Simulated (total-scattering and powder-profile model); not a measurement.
# Distances between atoms in FeSb₃: the function G(r)

FeSb₃ in the cubic space group Im3̄, a = 9.163 Å (computed by DFT). Total scattering of X-rays by this structure would give the G(r) below, computed and cut at Q = 18 Å⁻¹.

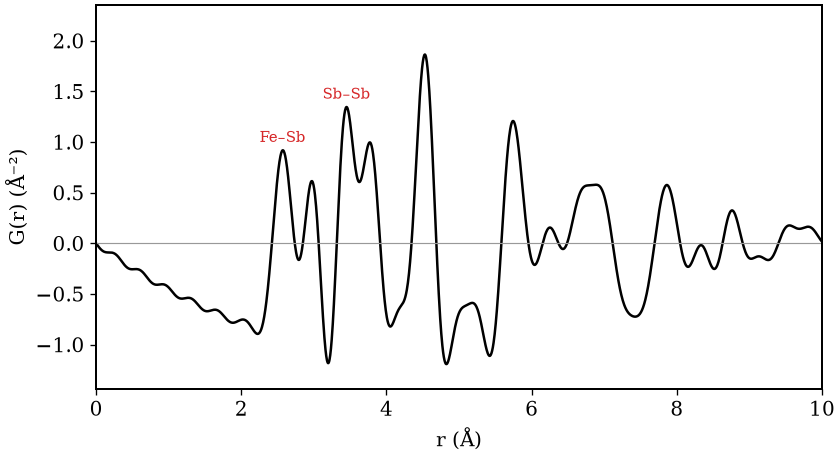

Fe–Sb pairs make the first peak, at 2.57 Å. In the structure Fe has six Sb neighbours at 2.57 Å. Next come Sb–Sb pairs at 2.90 to 2.99 Å. The crystal is a sphere 12 Å across. Pairs farther apart than that don't exist, so G(r) dies out towards it. With X-rays a pair counts by the product of its electrons: Sb–Sb weighs 3.8 times as much as Fe–Fe.

| pair | distance (Å) | neighbours per first atom |
| --- | --- | --- |
| Fe–Sb | 2.57 | 6 |
| Sb–Sb | 2.90 to 2.99 | 2 |
| Sb–Sb | 3.47 | 4 |
| Sb–Sb | 3.78 | 4 |
| Sb–Sb | 4.16 | 1 |
| Fe–Sb | 4.46 to 4.50 | 12 |
| Sb–Sb | 4.55 | 4 |
